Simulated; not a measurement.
# Band structure of AsOF₃

A single layer of AsOF₃ with an oblique cell, 3.5 Å from its lowest to its highest nuclei, a = 3.901 Å and b = 5.232 Å in the plane at 41.8°. These bands were calculated with the PBE functional (a plane-wave cutoff of 420 eV and 10 × 10 × 1 k-points). Dots are the computed points. Zero is the top of the valence band.

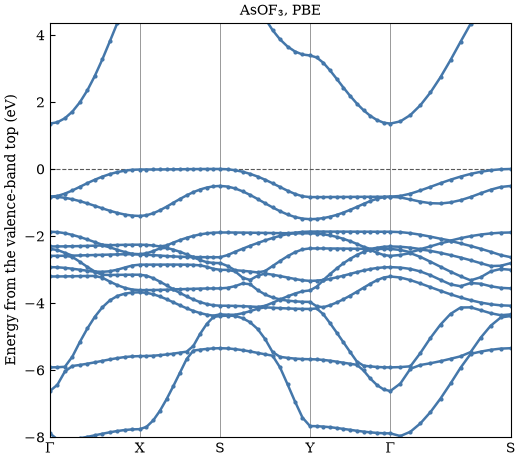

**Where on the path does the valence band peak?** At S.

**Where is the bottom of the conduction band?** At Γ.

**Is the gap on this path direct, and how large is it?** Indirect, 1.35 eV; the smallest vertical gap is 2.18 eV.

PBE as a rule gives too small a gap, so the measured one is probably larger. The run leaves out spin–orbit coupling, which splits some of these bands by up to a few tenths of an eV.

The run (SCF and bands, PBE, AsOF3, 5 atoms, k-mesh 10×10×1, cutoff 420 eV) took 2.9 s on 4 threads of AMD EPYC 9R45 (Zen 5), shared host.
